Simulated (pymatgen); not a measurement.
# Which structure gives this powder pattern?

Carbon, with a density of 3.52 g/cm³, gives this powder pattern with Cu Kα radiation (1.5418 Å). What is its structure?

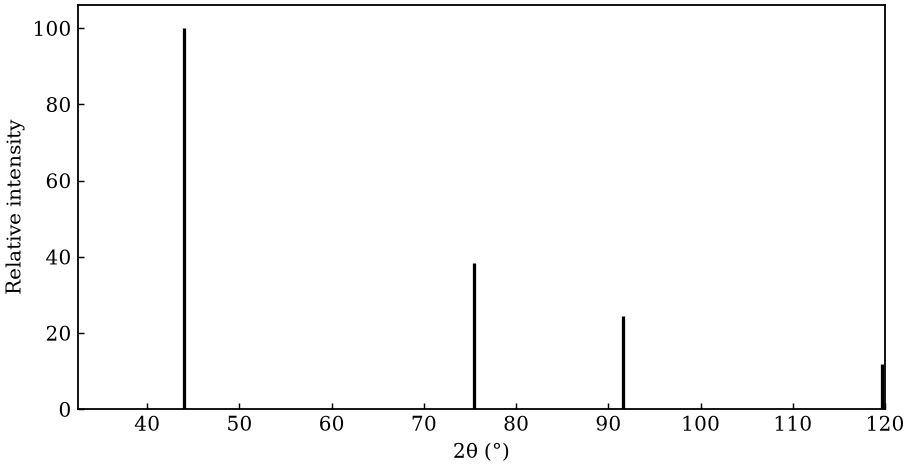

## Solution

1. With Cu Kα radiation (1.5418 Å) the first four lines stand at 2θ = 43.97°, 75.37°, 91.59° and 119.67°. Their sin² θ stand to each other as 3, 8, 11 and 16, sums of three squares. Only lines with all indices odd or all even occur, so the lattice is face-centred cubic, with a = 3.567 Å.
2. An atom weighs 12.0 g/mol. With the density of 3.52 g/cm³ the cell holds ρa³N_A/M = 8.00 of them, so eight.
3. Eight atoms are two on each point of the face-centred lattice. The line (200), which such a lattice allows, is missing: the second atom scatters in opposite phase there, as it does when it sits at a quarter of the diagonal.

Carbon has the diamond structure, space group Fd3̄m, a = 3.567 Å, with four neighbours at √3a/4 = 1.54 Å. (The pattern is a simulation.)

The run (pymatgen, X-ray powder pattern, C) took 2.8 s on 1 thread of Arm Neoverse N1, shared host.
